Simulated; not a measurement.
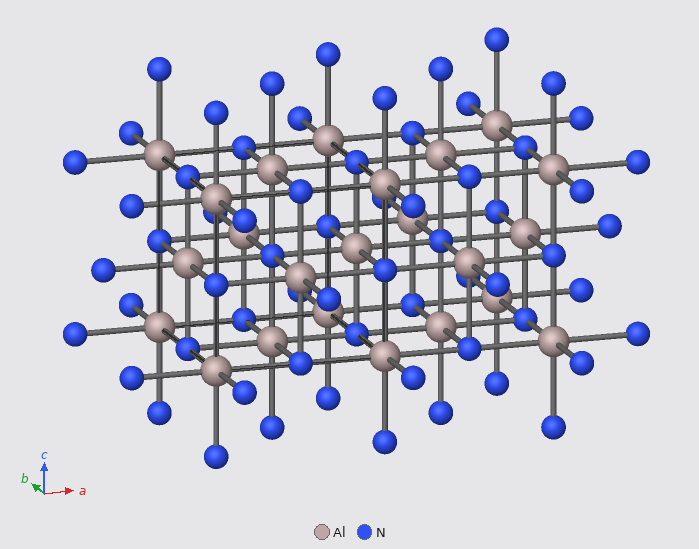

We look at a ball-and-stick model of the crystal slightly off an axis. Solid lines give the conventional unit cell, repeated here 2×1×1 times. Some atoms of the next cells are drawn as well.

AlN, space group Fm-3m (No. 225), a = 3.96 Å, b = 3.96 Å, c = 3.96 Å, α = 90.00°, β = 90.00°, γ = 90.00°.

Setup: unnamed code, DFT PBE, scalar-relativistic, plane waves, PAW; a kinetic-energy cutoff of 420 eV, k-points about 0.20 Å⁻¹ apart, Gaussian smearing of 0.05 eV, no spin polarisation.

Q: Is the electronic structure metallic or gapped?

A: An insulator at this level, with a gap of 5.17 eV on the k-mesh (the true edges may lie between mesh points, so the gap can be somewhat smaller).

Q: How far is the cell from zero pressure?

A: The computed pressure is 25.6 GPa (compressed: it would expand).

The cell started as a structure as deposited in the Crystallography Open Database. Earlier steps of the study may have refined or changed the cell and positions. It went into a calculation with the program.

At this level of theory the cell isn't at rest (compressed, at 26 GPa), so its distances can differ from those at equilibrium, the more so the softer the solid.

Cost: the PBE single point behind this (2 atoms in its input) took 69 s of wall time on 4 threads of Intel Xeon at 2.5 GHz (Skylake/Cascade Lake), with a peak memory of 0.78 GiB. Launch command: `dft run input.yaml --threads 4 --pin off --max-ram 9216MiB --backend cpu --events-out ev --progress --plain --runs-dir out`. The host was shared, and the program was a development build.
